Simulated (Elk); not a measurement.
# Band structure of NaTiS₂

NaTiS₂ in the trigonal space group R3̄m, a = 3.469 Å and c = 20.580 Å. These bands were taken from a PBE+U calculation by Elk (6 × 6 × 6 k-points). Zero is the Fermi level.

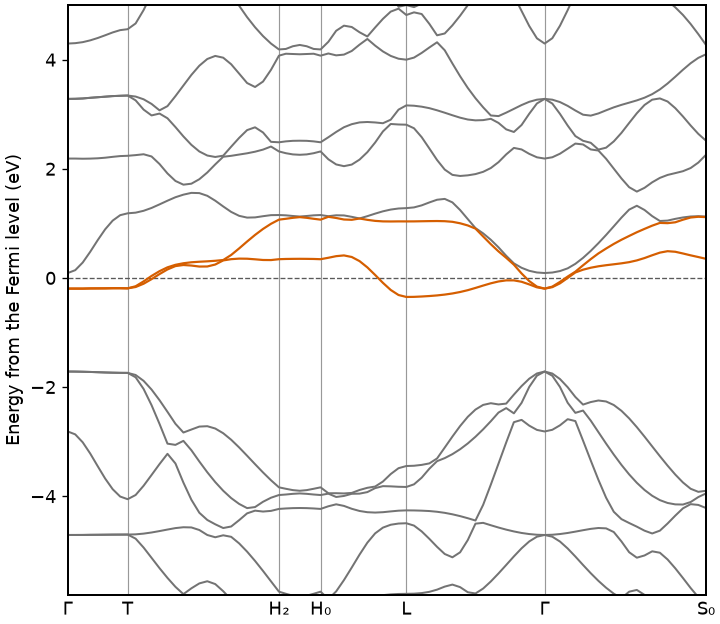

Two bands cross the Fermi level on these lines, so there is no gap. The lowest of them runs from −0.35 eV at L to 0.49 eV between S₀ and Γ (about 24 % of the way from S₀). Another, higher up, runs from −0.20 eV at Γ to 1.12 eV between S₀ and Γ (about 5 % of the way from S₀).

The run (Elk, PBE+U, LAPW, NaTiS2, 4 atoms, k-mesh 6×6×6) took 15 s on 2 threads of Intel Xeon 6975P-C (Granite Rapids), shared host.
